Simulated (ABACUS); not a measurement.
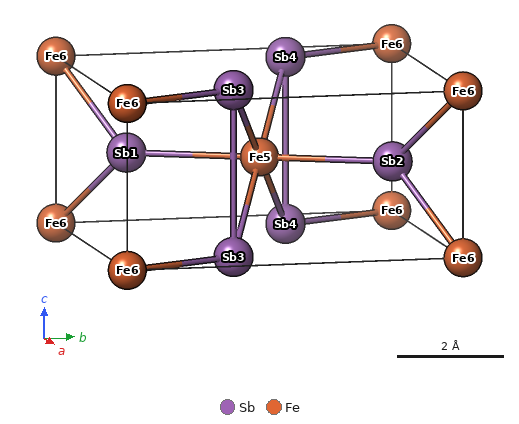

Fig. 1: The structure (ball-and-stick view of the cell of the calculation, seen slightly off an axis; atoms are numbered from 1 in the order of the input). An atom can appear more than once, as a periodic image. Near neighbours in the periodic cell (some may lie outside the picture): Sb has 3 Fe at 2.57 to 2.59 Å and 3 Sb at 2.88 to 3.19 Å; Fe has 6 Sb at 2.57 to 2.59 Å.

**Run report: FeSb2, band-structure run (part 1 of 2)**

- system: FeSb2 (6 atoms in the cell)
- method: Kohn-Sham DFT of a periodic cell, PBEsol, PseudoDojo NC SR 0.5 PBE standard, spin-polarised (ABACUS 3.10.1)

The structure derives from an entry of the Crystallography Open Database. It belongs to a series of runs on one base structure; here: bands on the converged density.

Input
```
INPUT_PARAMETERS
suffix              FeSb2
calculation         nscf
basis_type          pw
pseudo_dir          ./
symmetry            -1
dft_functional      pbesol
ecutwfc             90.0
pseudo_rcut         7
nspin               2
nbands              65
ks_solver           dav
smearing_method     fd
smearing_sigma      0.00367493
scf_thr             1e-08
scf_nmax            100
mixing_type         broyden
mixing_beta         0.4
init_chg            file
pw_diag_thr         1e-07
out_band            1
kpar                4
```

File STRU
```
ATOMIC_SPECIES
Sb 121.7600 Sb.upf
Fe 55.8450 Fe.upf

LATTICE_CONSTANT
1.8897261246

LATTICE_VECTORS
5.8230000000 0.0000000000 0.0000000000
0.0000000000 6.5230000000 0.0000000000
0.0000000000 0.0000000000 3.1940000000

ATOMIC_POSITIONS
Direct

Sb
0.0
4
0.3118000000 0.1437000000 0.5000000000 1 1 1 mag 0
0.6882000000 0.8563000000 0.5000000000 1 1 1 mag 0
0.8118000000 0.3563000000 0.0000000000 1 1 1 mag 0
0.1882000000 0.6437000000 0.0000000000 1 1 1 mag 0

Fe
0.0
2
0.5000000000 0.5000000000 0.5000000000 1 1 1 mag 3
0.0000000000 0.0000000000 0.0000000000 1 1 1 mag 3
```

File KPT
```
K_POINTS
16
Line
0.00000000 0.00000000 0.00000000 6 // G
0.00000000 0.00000000 0.50000000 6 // X
0.50000000 0.00000000 0.50000000 6 // S
0.50000000 0.00000000 0.00000000 6 // Y
0.00000000 0.00000000 0.00000000 6 // G
0.00000000 0.50000000 0.00000000 6 // Z
0.00000000 0.50000000 0.50000000 6 // U
0.50000000 0.50000000 0.50000000 6 // R
0.50000000 0.50000000 0.00000000 6 // T
0.00000000 0.50000000 0.00000000 1 // Z
0.50000000 0.00000000 0.00000000 6 // Y
0.50000000 0.50000000 0.00000000 1 // T
0.00000000 0.50000000 0.50000000 6 // U
0.00000000 0.00000000 0.50000000 1 // X
0.50000000 0.00000000 0.50000000 6 // S
0.50000000 0.50000000 0.50000000 1 // R
```

Run as:
```bash
OMP_NUM_THREADS=1 mpirun -np 4 abacus > log
```

What the program printed
```
ABACUS v3.10.1

               Atomic-orbital Based Ab-initio Computation at UStc

 ------------------------------------------------------------------------------------

 READING GENERAL INFORMATION
                           global_out_dir = OUT.FeSb2/
                           global_in_card = INPUT
                               pseudo_dir = ./
                              orbital_dir =
                                    DSIZE = 4
                                    GSIZE = 1

 READING UNITCELL INFORMATION
                                    ntype = 2
                  lattice constant (Bohr) = 1.88973
              lattice constant (Angstrom) = 1

 READING ATOM TYPE 1
                               atom label = Sb
                      L=0, number of zeta = 1
                      L=1, number of zeta = 1
                      L=2, number of zeta = 1
             number of atom for this type = 4
               magnetization of element 1 = 0

 READING ATOM TYPE 2
                               atom label = Fe
                      L=0, number of zeta = 1
                      L=1, number of zeta = 1
                      L=2, number of zeta = 1
             number of atom for this type = 2
               magnetization of element 2 = 3

                        TOTAL ATOM NUMBER = 6
DIRECT COORDINATES
    atom                   x                   y                   z     mag                  vx                  vy                  vz
taud_Sb1            0.3118000000        0.1437000000        0.5000000000  0.0000        0.0000000000        0.0000000000        0.0000000000
taud_Sb2            0.6882000000        0.8563000000        0.5000000000  0.0000        0.0000000000        0.0000000000        0.0000000000
taud_Sb3            0.8118000000        0.3563000000        0.0000000000  0.0000        0.0000000000        0.0000000000        0.0000000000
taud_Sb4            0.1882000000        0.6437000000        0.0000000000  0.0000        0.0000000000        0.0000000000        0.0000000000
taud_Fe1            0.5000000000        0.5000000000        0.5000000000  3.0000        0.0000000000        0.0000000000        0.0000000000
taud_Fe2            0.0000000000        0.0000000000        0.0000000000  3.0000        0.0000000000        0.0000000000        0.0000000000

                          Volume (Bohr^3) = 818.702
                             Volume (A^3) = 121.319

 Lattice vectors: (Cartesian coordinate: in unit of a_0)
               +5.823                  +0                  +0
                   +0              +6.523                  +0
                   +0                  +0              +3.194
 Reciprocal vectors: (Cartesian coordinate: in unit of 2 pi/a_0)
            +0.171733                  -0                  +0
                   -0           +0.153304                  -0
                   +0                  -0           +0.313087
 The esolver type has been set to : ksdft_pw

                PAO radial cut off (Bohr) = 7

 Read in pseudopotential file is Sb.upf
                     pseudopotential type = NC
          exchange-correlation functional = PBE
                 nonlocal core correction = 1
                        valence electrons = 15
                                     lmax = 2
                           number of zeta = 3
                     number of projectors = 6
                           L of projector = 0
                           L of projector = 0
                           L of projector = 1
                           L of projector = 1
                           L of projector = 2
                           L of projector = 2
 XC functional updated to : pbesol
          exchange-correlation functional = PBESOL
                PAO radial cut off (Bohr) = 7

 Read in pseudopotential file is Fe.upf
                     pseudopotential type = NC
          exchange-correlation functional = PBE
                 nonlocal core correction = 1
                        valence electrons = 16
                                     lmax = 2
                           number of zeta = 4
                     number of projectors = 6
                           L of projector = 0
                           L of projector = 0
                           L of projector = 1
                           L of projector = 1
                           L of projector = 2
                           L of projector = 2
 XC functional updated to : pbesol
          exchange-correlation functional = PBESOL
     initial pseudo atomic orbital number = 56
 The readin total magnetization is 6

 SETUP THE ELECTRONS NUMBER
            electron number of element Sb = 15
      total electron number of element Sb = 60
            electron number of element Fe = 16
      total electron number of element Fe = 32
            AUTOSET number of electrons:  = 92
                           occupied bands = 46
                                   NBANDS = 65
                                   NLOCAL = 54

%%%%%%%%%%%%%%%%%%%%%%%%%%%%%%%%%%%%%%%%%%%%%%%%%%%%%%%%%%%%%%%%%%%%%%%%%%%%%%%%%%%%%%%%%%%%%%%%%%%%%%%%%%
 Warning: the number of valence electrons in pseudopotential > 5 for Sb: [Kr] 4d10 5s2 5p3
 Warning: the number of valence electrons in pseudopotential > 8 for Fe: [Ar] 3d6 4s2
 Pseudopotentials with additional electrons can yield (more) accurate outcomes, but may be less efficient.
 If you're confident that your chosen pseudopotential is appropriate, you can safely ignore this warning.
%%%%%%%%%%%%%%%%%%%%%%%%%%%%%%%%%%%%%%%%%%%%%%%%%%%%%%%%%%%%%%%%%%%%%%%%%%%%%%%%%%%%%%%%%%%%%%%%%%%%%%%%%%

 SETUP THE PLANE WAVE BASIS
 energy cutoff for charge/potential (unit:Ry) = 360
            fft grid for charge/potential = [ 72, 75, 40 ]
                        fft grid division = [ 1, 1, 1 ]
        big fft grid for charge/potential = [ 72, 75, 40 ]
                                     nbxx = 216000
                                     nrxx = 216000

 SETUP PLANE WAVES FOR CHARGE/POTENTIAL
                    number of plane waves = 94333
                         number of sticks = 3893

 PARALLEL PW FOR CHARGE/POTENTIAL
     PROC   COLUMNS(POT)             PW
        1           3893          94333
 --------------- sum -------------------
        1           3893          94333
                            number of |g| = 12806
                                  max |g| = 32.5624
                                  min |g| = 0

----------- Double Check Mixing Parameters Begin ------------
mixing_type: broyden
mixing_beta: 0.4
mixing_gg0: 1
mixing_gg0_min: 0.1
mixing_beta_mag: 1.6
mixing_gg0_mag: 0
mixing_ndim: 8
----------- Double Check Mixing Parameters End ------------

 SETUP K-POINTS
                                    nspin = 2
                                   nkstot = 76
K-POINTS DIRECT COORDINATES
 KPOINTS    DIRECT_X    DIRECT_Y    DIRECT_Z  WEIGHT
       1  0.00000000  0.00000000  0.00000000  1.0000
       2  0.00000000  0.00000000  0.08333333  1.0000
       3  0.00000000  0.00000000  0.16666667  1.0000
       4  0.00000000  0.00000000  0.25000000  1.0000
       5  0.00000000  0.00000000  0.33333333  1.0000
       6  0.00000000  0.00000000  0.41666667  1.0000
       7  0.00000000  0.00000000  0.50000000  1.0000
       8  0.08333333  0.00000000  0.50000000  1.0000
       9  0.16666667  0.00000000  0.50000000  1.0000
      10  0.25000000  0.00000000  0.50000000  1.0000
      11  0.33333333  0.00000000  0.50000000  1.0000
      12  0.41666667  0.00000000  0.50000000  1.0000
      13  0.50000000  0.00000000  0.50000000  1.0000
      14  0.50000000  0.00000000  0.41666667  1.0000
      15  0.50000000  0.00000000  0.33333333  1.0000
      16  0.50000000  0.00000000  0.25000000  1.0000
      17  0.50000000  0.00000000  0.16666667  1.0000
      18  0.50000000  0.00000000  0.08333333  1.0000
      19  0.50000000  0.00000000  0.00000000  1.0000
      20  0.41666667  0.00000000  0.00000000  1.0000
      21  0.33333333  0.00000000  0.00000000  1.0000
      22  0.25000000  0.00000000  0.00000000  1.0000
      23  0.16666667  0.00000000  0.00000000  1.0000
      24  0.08333333  0.00000000  0.00000000  1.0000
      25  0.00000000  0.00000000  0.00000000  1.0000
      26  0.00000000  0.08333333  0.00000000  1.0000
      27  0.00000000  0.16666667  0.00000000  1.0000
      28  0.00000000  0.25000000  0.00000000  1.0000
      29  0.00000000  0.33333333  0.00000000  1.0000
      30  0.00000000  0.41666667  0.00000000  1.0000
[... 46 further k points ...]

           k-point number in this process = 19
       minimum distributed K point number = 19
                             nks(nspin=2) = 38
                          nkstot(nspin=2) = 152

[... K-POINTS CARTESIAN COORDINATES: 38 rows ...]

[... K-POINTS DIRECT COORDINATES: 38 rows ...]

 SETUP PLANE WAVES FOR WAVE FUNCTIONS
     energy cutoff for wavefunc (unit:Ry) = 90
              fft grid for wave functions = [ 72, 75, 40 ]
                    number of plane waves = 14139
                         number of sticks = 1101

 PARALLEL PW FOR WAVE FUNCTIONS
     PROC   COLUMNS(POT)             PW
        1           1101          14139
 --------------- sum -------------------
        1           1101          14139

 SETUP NONLOCAL PSEUDOPOTENTIALS IN PLANE WAVE BASIS
 Sb non-local projectors:
 projector 1 L=0
 projector 2 L=0
 projector 3 L=1
 projector 4 L=1
 projector 5 L=2
 projector 6 L=2
 Fe non-local projectors:
 projector 1 L=0
 projector 2 L=0
 projector 3 L=1
 projector 4 L=1
 projector 5 L=2
 projector 6 L=2
      TOTAL NUMBER OF NONLOCAL PROJECTORS = 108

 Init Non-Local PseudoPotential table :
 Init Non-Local-Pseudopotential done.

                                     npwx = 11844

 Make real space PAO into reciprocal space.
       max mesh points in Pseudopotential = 701
     dq(describe PAO in reciprocal space) = 0.01
                                    max q = 1143

 number of pseudo atomic orbitals for Sb is 3
WARNING: norm of atomic wavefunction # 2 of atomic type Sb is 0.99993, renormalized
WARNING: norm of atomic wavefunction # 3 of atomic type Sb is 0.996854, renormalized

 number of pseudo atomic orbitals for Fe is 4
WARNING: norm of atomic wavefunction # 3 of atomic type Fe is 0.999976, renormalized
WARNING: norm of atomic wavefunction # 4 of atomic type Fe is 0.996498, renormalized

 -------------------------------------------
 NONSELF-CONSISTENT
 -------------------------------------------
                                 init_chg = file
 try to read charge from file
 Read in the charge density: OUT.FeSb2//FeSb2-CHARGE-DENSITY.restart

 PW ALGORITHM --------------- ION=   1  ELEC=   1--------------------------------

 k(1/152) Iter steps (avg)=33 threshold=1e-07

 k(2/152) Iter steps (avg)=33 threshold=1e-07

 k(3/152) Iter steps (avg)=28 threshold=1e-07

 k(4/152) Iter steps (avg)=41 threshold=1e-07
 k(5/152) Iter steps (avg)=27 threshold=1e-07
 k(6/152) Iter steps (avg)=37 threshold=1e-07
 k(7/152) Iter steps (avg)=22 threshold=1e-07
 k(8/152) Iter steps (avg)=33 threshold=1e-07
 k(9/152) Iter steps (avg)=48 threshold=1e-07
 k(10/152) Iter steps (avg)=26 threshold=1e-07
 k(11/152) Iter steps (avg)=16 threshold=1e-07
 k(12/152) Iter steps (avg)=33 threshold=1e-07
 k(13/152) Iter steps (avg)=17 threshold=1e-07
 k(14/152) Iter steps (avg)=23 threshold=1e-07
 k(15/152) Iter steps (avg)=22 threshold=1e-07
 k(16/152) Iter steps (avg)=38 threshold=1e-07
 k(17/152) Iter steps (avg)=26 threshold=1e-07
 k(18/152) Iter steps (avg)=31 threshold=1e-07
 k(19/152) Iter steps (avg)=31 threshold=1e-07
 k(20/152) Iter steps (avg)=33 threshold=1e-07
 k(21/152) Iter steps (avg)=31 threshold=1e-07
 k(22/152) Iter steps (avg)=28 threshold=1e-07
 k(23/152) Iter steps (avg)=33 threshold=1e-07
 k(24/152) Iter steps (avg)=27 threshold=1e-07
 k(25/152) Iter steps (avg)=96 threshold=1e-07
 k(26/152) Iter steps (avg)=25 threshold=1e-07
 k(27/152) Iter steps (avg)=63 threshold=1e-07
 k(28/152) Iter steps (avg)=49 threshold=1e-07
 k(29/152) Iter steps (avg)=24 threshold=1e-07
 k(30/152) Iter steps (avg)=17 threshold=1e-07
 k(31/152) Iter steps (avg)=33 threshold=1e-07
 k(32/152) Iter steps (avg)=18 threshold=1e-07
 k(33/152) Iter steps (avg)=25 threshold=1e-07
 k(34/152) Iter steps (avg)=21 threshold=1e-07
 k(35/152) Iter steps (avg)=37 threshold=1e-07
 k(36/152) Iter steps (avg)=26 threshold=1e-07
 k(37/152) Iter steps (avg)=30 threshold=1e-07
 k(38/152) Iter steps (avg)=35 threshold=1e-07
[... levels at 38 k points of this process ...]

          total magnetism (Bohr mag/cell) = 0.00120842
       absolute magnetism (Bohr mag/cell) = 0.00196902
                        nelec for spin up = 46.0006
                      nelec for spin down = 45.9994

 Density error is 0.00000000000
                          Error Threshold = 1.00000000000e-07
----------------------------------------------------------
     Energy           Rydberg                 eV
----------------------------------------------------------
 E_KohnSham     -1226.7349107425     -16690.5847216190
 E_KS(sigma->0) -1226.7337251329     -16690.5685905729
 E_Harris       -1226.7349107425     -16690.5847216190
 E_band         -71.8442755725       -977.4915164678
 E_one_elec     -530.5239342486      -7218.1484311580
 E_Hartree      320.2952190895       4357.8400217756
 E_xc           -250.7810429202      -3412.0511340979
 E_Ewald        -765.7227814440      -10418.1929160464
 E_entropy(-TS) -0.0023712192        -0.0322620922
 E_descf        0.0000000000         0.0000000000
 E_exx          0.0000000000         0.0000000000
 E_Fermi        1.0195783528         13.8720751549
----------------------------------------------------------

 charge density convergence is achieved
 final etot is -16690.584722 eV
 EFERMI = 13.872075155 eV
```

Cost: a run of the ABACUS calculation behind this (6 atoms in its input, one SCF iteration) took 94 s of wall time on 4 MPI ranks of AMD EPYC 9R45 (Zen 5). The host was shared with other jobs.
